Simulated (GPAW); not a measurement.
# Core-hole calculation of the Se K edge in Li2Se (Fm-3m)

What does one-electron theory with a core hole give for the Se K edge of Li2Se (Fm-3m)?

Method: X-ray absorption from dipole matrix elements to empty bands, plane-wave PAW PBE, in GPAW 26.7.0.

### 1. The starting structure

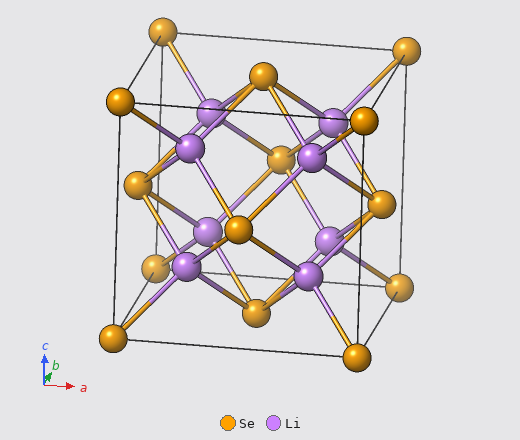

Start, viewed slightly off an axis; selenium orange, lithium purple. This picture shows the conventional cell, with its axes. Some periodic images of atoms are drawn too.

### 2. The field without a hole

A plain self-consistent run shows whether there is a gap, which decides the set-up of the core-hole run.

File scf.py:

```python
import numpy as np
from ase import Atoms
from ase.parallel import parprint, paropen
from gpaw import GPAW, PW, FermiDirac, Mixer, MixerDif, setup_paths
from gpaw.test import gen
setup_paths.insert(0, '.')
gen('Se', name='nch1s', xcname='PBE', corehole=(1, 0, 0), write_xml=True)
from gpaw.mpi import world
world.barrier()

atoms = Atoms('SeLi2',
    cell=[[0, 3.0025, 3.0025],
     [3.0025, 0, 3.0025],
     [3.0025, 3.0025, 0]],
    scaled_positions=[[0, 0, 0],
     [0.75, 0.75, 0.75],
     [0.25, 0.25, 0.25]],
    pbc=True)
atoms.calc = calc = GPAW(legacy_gpaw=True, mode=PW(500, force_complex_dtype=True), xc='PBE', setups={0: 'nch1s'},
    kpts={'size': (7, 7, 7), 'gamma': True}, occupations=FermiDirac(0.05),
    charge=0, mixer=Mixer(0.1, 5, 50), maxiter=150,
    convergence={'density': 0.0001, 'eigenstates': 1e-6}, txt='scf.txt')
energy = atoms.get_potential_energy() + calc.get_reference_energy()
ef = calc.get_fermi_level()
out = dict(energy=energy, fermi=ef, forces=atoms.get_forces().tolist())
parprint(f'all-electron energy {energy:.4f} eV, Fermi level {ef:.4f} eV')
ev = np.array([[calc.get_eigenvalues(k, s) for k in range(len(calc.get_ibz_k_points()))] for s in range(calc.get_number_of_spins())])
out['homo'], out['lumo'], out['counts'] = ev[ev < ef].max(), ev[ev > ef].min(), sorted(set((ev < ef).sum((0, 2)).tolist()))
out['filled'] = (ev[:, 0] < ef).sum(1).tolist()
import json
with paropen('out.json', 'w') as f:
    json.dump(out, f)
```

Started as:

```bash
> OMP_NUM_THREADS=1 mpirun -n 4 gpaw python scf.py
```

Numbers of over 12 decimals in the logs are rounded to 6 here.

The program printed:

```text
Input parameters:
  convergence: {density: 0.0001,
                eigenstates: 1e-06}
  kpts: {gamma: True,
         size: (7, 7, 7)}
  maxiter: 150
  mixer: {backend: pulay,
          beta: 0.1,
          method: separate,
          nmaxold: 5,
          weight: 50}
  mode: {ecut: 500.0,
         force_complex_dtype: True,
         name: pw}
  occupations: {fixmagmom: False,
                name: fermi-dirac,
                width: 0.05}
  setups: {0: nch1s}
  xc: PBE

Initialize ...

[... PAW data sets ...]

Reference energy: -66509.108617  # eV

Spin-paired calculation

[... convergence settings ...]
Symmetries present (total): 48
  [... symmetry matrices ...]

343 k-points: 7 x 7 x 7 Monkhorst-Pack grid
20 k-points in the irreducible part of the Brillouin zone
       k-points in crystal coordinates                weights
   0:     0.00000000    0.00000000    0.00000000          1/343
   1:     0.14285714    0.14285714    0.00000000          6/343
   2:     0.14285714    0.14285714    0.14285714          8/343
   3:     0.28571429    0.14285714    0.14285714         12/343
   4:     0.28571429    0.28571429    0.00000000          6/343
   5:     0.28571429    0.28571429    0.14285714         24/343
   6:     0.28571429    0.28571429    0.28571429          8/343
   7:     0.42857143   -0.28571429   -0.28571429         12/343
   8:     0.42857143    0.28571429   -0.42857143         48/343
   9:     0.42857143    0.28571429   -0.28571429         24/343
          ...
  19:     0.42857143    0.42857143    0.42857143          8/343

Wave functions: Plane wave expansion
  Cutoff energy: 500.000 eV
  Number of coefficients (min, max): 1362, 1392
  Pulay-stress correction: 0.000000 eV/Ang^3 (de/decut=0.000000)
  Using FFTW library
  Wavefunction extrapolation:
    Improved wavefunction reuse through dual PAW basis

Occupation numbers: Fermi-Dirac:
  width: 0.0500  # eV

Eigensolver
   Davidson(niter=2)

Densities:
  Coarse grid: 24*24*24 grid
  Fine grid: 48*48*48 grid
  Total Charge: 0.000000

Density mixing:
  Method: separate
  Backend: pulay
  Linear mixing parameter: 0.1
  old densities: 5
  Width of damping distribution: 1.1
  Damping of long wavelength oscillations: 50

[... Hamiltonian set-up ...]
Number of atoms: 3
Number of atomic orbitals: 12
Number of bands in calculation: 9
Number of valence electrons: 8
Bands to converge: occupied

... initialized

Initializing position-dependent things.

Density initialized from atomic densities
Creating initial wave functions:
  9 bands from LCAO basis set

                     Li

            Li

       Se

Atomic positions and initial magnetic moments

Positions:
   0 Se     0.000000    0.000000    0.000000    ( 0.0000,  0.0000,  0.0000)
   1 Li     4.503750    4.503750    4.503750    ( 0.0000,  0.0000,  0.0000)
   2 Li     1.501250    1.501250    1.501250    ( 0.0000,  0.0000,  0.0000)

Unit cell:
           periodic     x           y           z      points  spacing
  1. axis:    yes    0.000000    3.002500    3.002500    24     0.1445
  2. axis:    yes    3.002500    0.000000    3.002500    24     0.1445
  3. axis:    yes    3.002500    3.002500    0.000000    24     0.1445

  Lengths:   4.246176   4.246176   4.246176
  Angles:   60.000000  60.000000  60.000000

Effective grid spacing dv^(1/3) = 0.1576

iter:   1   -11.125312
iter:   2   -11.109023   -2.09  -1.00
iter:   3   -11.079256   -2.33  -1.04
iter:   4   -11.082530   -3.09  -1.51
iter:   5   -11.082617c  -3.40  -1.78
iter:   6   -11.082562c  -4.55  -2.79
iter:   7   -11.082624c  -5.01  -2.72
iter:   8   -11.082611c  -5.55  -3.07
iter:   9   -11.082611c  -6.46c -3.93
iter:  10   -11.082611c  -6.65c -3.95
iter:  11   -11.082611c  -7.49c -4.31c

Converged after 11 iterations.

Dipole moment: (-0.000000, -0.000000, -0.000000) |e|*Ang

Energy contributions relative to reference atoms: (reference = -66509.108617)

Kinetic:        +14.755244
Potential:      -14.418018
External:        +0.000000
XC:             -11.375399
Entropy (-ST):   -0.000000
Local:           -0.044438
SIC:             +0.000000
--------------------------
Free energy:    -11.082611
Extrapolated:   -11.082611

Showing only first 2 kpts
 Kpt  Band  Eigenvalues  Occupancy
  0     2      1.69631    2.00000
  0     3      1.69631    2.00000
  0     4      5.07758    0.00000
  0     5      7.32085    0.00000

  1     2      1.34278    2.00000
  1     3      1.34278    2.00000
  1     4      5.85442    0.00000
  1     5      7.42454    0.00000

Fermi level: 2.91146

Gap: 3.108 eV
Transition (v -> c):
  (s=0, k=0, n=3, [0.00, 0.00, 0.00]) -> (s=0, k=16, n=4, [0.43, 0.43, 0.00])
Direct/indirect transitions are different
Direct gap: 3.381 eV
Transition at: (s=0, k=0, n=3, [0.00, 0.00, 0.00])

Forces in eV/Ang:
  0 Se    0.00000    0.00000   -0.00000
  1 Li    0.00000    0.00000    0.00000
  2 Li    0.00000    0.00000    0.00000
Scalar-relativistic atomic PBE calculation for Se (Selenium, Z=34)
Core hole in 1s state (1s occupation: 2.0)
600 radial gridpoints.
|------------------------------------------------|
|------------------------------------------------|
[... the atom generator's iteration count ...]

Energy contributions:
-------------------------
Kinetic:    +2477.789467
XC:           -87.790224
Potential:  -4819.259293
-------------------------
Total:      -2429.260050

state      eigenvalue         ekin         rmax
-----------------------------------------------
1s^2.0 :  -459.242753   587.200225        0.029
2s^2.0 :   -59.035804   114.329805        0.165
2p^6.0 :   -51.951958   111.151680        0.132
3s^2.0 :    -7.842399    26.895981        0.502
3p^6.0 :    -5.622421    24.303443        0.500
3d^10.0:    -1.952373    19.200755        0.453
4s^2.0 :    -0.634914     3.625453        1.511
4p^4.0 :    -0.239319     2.237064        1.809
-----------------------------------------------
(units: Bohr and Hartree)

Generating PAW setup
Kinetic energy of the core from tauc = 2492.234147824937
Cutoffs:
rc(s)=1.600
rc(p)=1.900
rc(d)=1.600
rc(vbar)=1.440
rc(comp)=1.600
rc(nct)=1.900

Kinetic energy of the core states: 2461.590304
Charge: 0.0
Core electrons: 28.0
Valence electrons: 6.0
Pseudo-core charge: 1.078259
Shape function alpha=3.906
Pseudo-electron charge 7.368440
state    eigenvalue         norm
--------------------------------
4s(2) :    -0.634914     1.091049
*s    :     0.365086
4p(4) :    -0.239319     1.027021
*p    :     0.760681
*d    :     0.000000
--------------------------------

Diagonalizing with gridspacing h=0.050

state   all-electron     PAW
-------------------------------
4s:      -0.634914    -0.635422
4p:      -0.239319    -0.239692
*d:                    0.039336
*f:                    0.072876
-------------------------------
all-electron energy -66520.1912 eV, Fermi level 2.9115 eV
```

Elapsed: 4 s, on 4 MPI ranks of Intel Xeon 6975P-C (Granite Rapids), shared host; peak memory 0.18 GiB; 15 s of CPU time.

The mesh shows a gap of 3.11 eV, so the hole is first treated in a charged cell, without the excited electron.

### 3. Spectrum without a core hole, Se atom 1

Without a hole the spectrum is the empty density of states of the right symmetry on the absorber, weighted by matrix elements. It needs only the small cell and serves as the baseline. The data set with a hole of occupation 0 only carries the core orbital.

The absorber has 8 Li at 2.60 Å (cubic, site symmetry m-3m).

File xas.py:

```python
import numpy as np
from ase import Atoms
from ase.parallel import parprint, paropen
from gpaw import GPAW, PW, FermiDirac, Mixer, MixerDif, setup_paths
from gpaw.test import gen
setup_paths.insert(0, '.')
gen('Se', name='nch1s', xcname='PBE', corehole=(1, 0, 0), write_xml=True)
from gpaw.mpi import world
world.barrier()

atoms = Atoms('SeLi2',
    cell=[[0, 3.0025, 3.0025],
     [3.0025, 0, 3.0025],
     [3.0025, 3.0025, 0]],
    scaled_positions=[[0, 0, 0],
     [0.75, 0.75, 0.75],
     [0.25, 0.25, 0.25]],
    pbc=True)
atoms.calc = calc = GPAW(legacy_gpaw=True, mode=PW(500, force_complex_dtype=True), xc='PBE', setups={0: 'nch1s'},
    kpts={'size': (7, 7, 7), 'gamma': True}, occupations=FermiDirac(0.02),
    charge=0, mixer=Mixer(0.1, 5, 50), maxiter=150,
    convergence={'density': 0.0001, 'eigenstates': 1e-6}, txt='scf.txt')
energy = atoms.get_potential_energy() + calc.get_reference_energy()
ef = calc.get_fermi_level()
out = dict(energy=energy, fermi=ef, forces=atoms.get_forces().tolist())
parprint(f'all-electron energy {energy:.4f} eV, Fermi level {ef:.4f} eV')
ev = np.array([[calc.get_eigenvalues(k, s) for k in range(len(calc.get_ibz_k_points()))] for s in range(calc.get_number_of_spins())])
out['homo'], out['lumo'], out['counts'] = ev[ev < ef].max(), ev[ev > ef].min(), sorted(set((ev < ef).sum((0, 2)).tolist()))
out['filled'] = (ev[:, 0] < ef).sum(1).tolist()

from ase.units import Ha
from gpaw.xas import dipole_matrix_elements
nb = int(calc.get_number_of_electrons() / 2) + 36
top = nb
nscf = calc.fixed_density(kpts={'size': (6, 6, 6), 'gamma': True},
    convergence={'eigenstates': 1.0}, txt='nscf.txt')
nscf.diagonalize_full_hamiltonian(nbands=nb)
cell = atoms.cell.array
ops = [cell.T @ U.T @ np.linalg.inv(cell.T) for U in nscf.wfs.kd.symmetry.op_scc]
filled = [4]  # bands filled in the ground state, by spin
E = np.arange(-25, 34, 0.1)
fwhm = np.interp(E, [4, 25], [2.33, 3.5])
Y, X, zero, highest = 0, 0, 1e9, 1e9
for spin in range(nscf.get_number_of_spins()):
    wfs = nscf.wfs
    mine = wfs.bd.get_slice()  # this rank's bands
    A = dipole_matrix_elements(wfs.setups[0])
    eps = np.zeros((wfs.kd.nibzkpts, nb))
    d = np.zeros((3, A.shape[1], wfs.kd.nibzkpts, nb), complex)
    for kpt in wfs.kpt_u:
        if kpt.s == spin and 0 in kpt.P_ani:
            eps[kpt.k, mine] = kpt.eps_n * Ha
            d[:, :, kpt.k, mine] = (kpt.weight * wfs.nspins / 2) ** 0.5 * np.inner(A, kpt.P_ani[0])
    world.sum(eps)
    world.sum(d)
    T = np.einsum('amkn,bmkn->abkn', d, d.conj()).real
    T = sum(np.einsum('ai,ijkn,bj->abkn', R, T, R) for R in ops) / len(ops)
    empty = np.ones_like(eps, bool) & (np.arange(nb) >= filled[spin])
    zero, highest = min(zero, eps[empty].min()), min(highest, eps[:, top - 1].min())
    lines = [(eps, T, empty)] if spin == 0 else lines + [(eps, T, empty)]
for eps, T, empty in lines:
    f = np.einsum('aakn->akn', T).reshape(3, -1)
    x = eps.ravel() - zero
    w = np.interp(x, E, fwhm) / 2.35482
    g = np.exp(-0.5 * ((E[:, None] - x) / w) ** 2) / (w * (2 * np.pi) ** 0.5)
    Y = Y + (f * empty.ravel()) @ g.T
    X = X + (f * ~empty.ravel()) @ g.T
out.update(E=E.round(2).tolist(), xas=Y.tolist(), xes=X.tolist(), zero=zero, valid=highest - zero, nk=len(eps), nb=nb)
for i in range(0, len(E), 10):
    parprint(f'{E[i]:7.2f}', *(f'{v:10.3e}' for v in Y[:, i]))
import json
with paropen('out.json', 'w') as f:
    json.dump(out, f)
```

Started as:

```bash
> OMP_NUM_THREADS=1 mpirun -n 4 gpaw python xas.py
```

The program printed:

```text
Input parameters:
  convergence: {density: 0.0001,
                eigenstates: 1e-06}
  kpts: {gamma: True,
         size: (7, 7, 7)}
  maxiter: 150
  mixer: {backend: pulay,
          beta: 0.1,
          method: separate,
          nmaxold: 5,
          weight: 50}
  mode: {ecut: 500.0,
         force_complex_dtype: True,
         name: pw}
  occupations: {fixmagmom: False,
                name: fermi-dirac,
[...]
*p    :     0.760681
*d    :     0.000000
--------------------------------

Diagonalizing with gridspacing h=0.050

state   all-electron     PAW
-------------------------------
4s:      -0.634914    -0.635422
4p:      -0.239319    -0.239692
*d:                    0.039336
*f:                    0.072876
-------------------------------
all-electron energy -66520.1912 eV, Fermi level 2.9115 eV
[...]
32.00  9.511e-08  9.511e-08  9.511e-08
  33.00  9.620e-08  9.620e-08  9.620e-08
[key lines of the parts left out:]
Converged after 11 iterations.
Dipole moment: (-0.000000, -0.000000, -0.000000) |e|*Ang
Free energy:    -11.082611
Fermi level: 2.91146
```

It took 17 s on 4 MPI ranks; peak memory 0.42 GiB; 65 s of CPU time.

The Se K spectrum, Se atom 1, no core hole (energy from the lowest empty level; intensity scaled to a mean of 1 over the first 20 eV):

```csv
E (eV),intensity
-2.0,0.00
-0.5,0.04
1.0,0.30
2.5,0.69
4.0,1.16
5.5,1.65
7.0,1.48
8.5,1.20
10.0,0.94
11.5,1.24
13.0,1.13
14.5,0.83
16.0,0.79
17.5,0.86
19.0,0.85
20.5,0.77
22.0,0.82
23.5,0.80
25.0,0.62
26.5,0.61
28.0,0.81
29.5,0.93
31.0,0.93
```

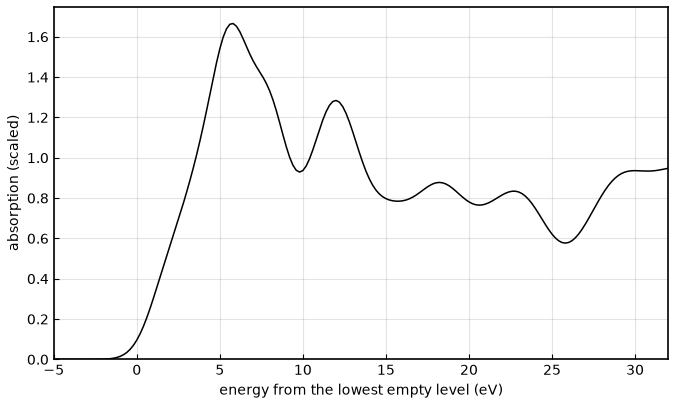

The Se K edge, Se atom 1, no core hole: main maxima at 5.8, 12.0 and 18.2 eV.

Main maxima below 30 eV (height): 5.8 eV (1.67), 12.0 eV (1.28), 18.2 eV (0.88) and 22.8 eV (0.83). A K edge sees empty p states on the absorber.

The same matrix elements for filled bands give the Se K emission of Se atom 1 (ground-state approximation; energy from the lowest empty level, largest value 1):

```csv
E (eV),emission
-24.0,0.00
-22.5,0.00
-21.0,0.00
-19.5,0.00
-18.0,0.00
-16.5,0.00
-15.0,0.00
-13.5,0.00
-12.0,0.00
-10.5,0.00
-9.0,0.00
-7.5,0.03
-6.0,0.37
-4.5,0.97
-3.0,0.61
-1.5,0.07
0.0,0.00
1.5,0.00
3.0,0.00
```

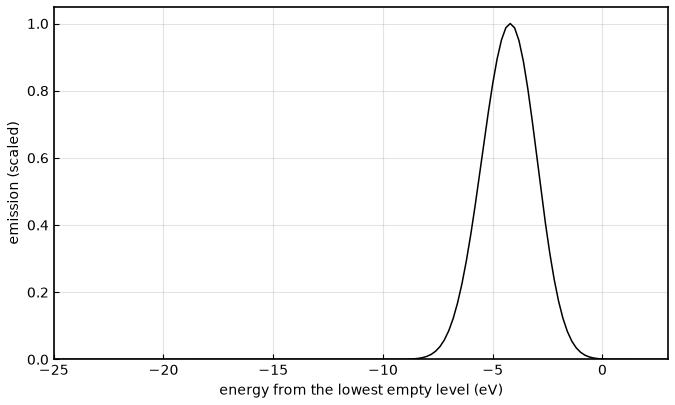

X-ray emission from the filled bands.

Emission maxima: -4.2 eV (1.00).

### 4. Supercell without a hole, the energy reference

The photon energy needs a difference of total energies, so the cell and mesh of the coming hole run are first run without a hole.

Changes to scf.py since step 2:

```diff
@@ -10,12 +10,21 @@
 
-atoms = Atoms('SeLi2',
-    cell=[[0, 3.0025, 3.0025],
-     [3.0025, 0, 3.0025],
-     [3.0025, 3.0025, 0]],
+atoms = Atoms('Se4Li8',
+    cell=[[0, -6.005, 0],
+     [-6.005, 0, 0],
+     [0, 0, -6.005]],
     scaled_positions=[[0, 0, 0],
+     [0.5, 0, 0.5],
+     [0, 0.5, 0.5],
+     [0.5, 0.5, 0],
+     [0.25, 0.25, 0.25],
+     [0.75, 0.25, 0.75],
+     [0.25, 0.75, 0.75],
+     [0.75, 0.75, 0.25],
      [0.75, 0.75, 0.75],
-     [0.25, 0.25, 0.25]],
+     [0.25, 0.75, 0.25],
+     [0.75, 0.25, 0.25],
+     [0.25, 0.25, 0.75]],
     pbc=True)
 atoms.calc = calc = GPAW(legacy_gpaw=True, mode=PW(500, force_complex_dtype=True), xc='PBE', setups={0: 'nch1s'},
-    kpts={'size': (7, 7, 7), 'gamma': True}, occupations=FermiDirac(0.05),
+    kpts={'size': (3, 3, 3), 'gamma': True}, occupations=FermiDirac(0.02),
     charge=0, mixer=Mixer(0.1, 5, 50), maxiter=150,
```

Started as:

```bash
> OMP_NUM_THREADS=1 mpirun -n 4 gpaw python scf.py
```

The program printed:

```text
Input parameters:
  convergence: {density: 0.0001,
                eigenstates: 1e-06}
  kpts: {gamma: True,
         size: (3, 3, 3)}
  maxiter: 150
  mixer: {backend: pulay,
          beta: 0.1,
          method: separate,
          nmaxold: 5,
          weight: 50}
  mode: {ecut: 500.0,
         force_complex_dtype: True,
         name: pw}
  occupations: {fixmagmom: False,
                name: fermi-dirac,
[...]
4s(2) :    -0.634914     1.091049
*s    :     0.365086
4p(4) :    -0.239319     1.027021
*p    :     0.760681
*d    :     0.000000
--------------------------------

Diagonalizing with gridspacing h=0.050

state   all-electron     PAW
-------------------------------
4s:      -0.634914    -0.635422
4p:      -0.239319    -0.239692
*d:                    0.039336
*f:                    0.072876
-------------------------------
all-electron energy -266080.7636 eV, Fermi level 2.8454 eV
[key lines of the parts left out:]
Converged after 11 iterations.
Dipole moment: (-0.000000, -0.000000, -0.000000) |e|*Ang
Free energy:    -44.331658
Fermi level: 2.84537
```

The job ended after 5.4 s (4 MPI ranks; peak memory 0.25 GiB; 21 s of CPU time).

Reference energy: -266080.764 eV with the cores included.

[end of part 1 of 3]

[Banner, clock and machine lines of the logs are left out without a mark of their own.]

[Logs are printed without paths, hosts, clocks, repeated set-up lines and the standing remarks that a program may print on its own settings, such as how far it seeks lower states.]

[Hosts, paths, dates, database ids (printed as entryN), source tags and the programs' standing remarks are cut or masked in the printed files.]

[Lists of maxima count a maximum above −3 eV only where it reaches 4 % of the highest in the window and stands out from its surroundings by 2 % of it (1.5 % where it reaches 55 %); shoulders and weaker maxima are passed over, and of the rest the first, up to two pre-edge ones and the few strongest are named.]
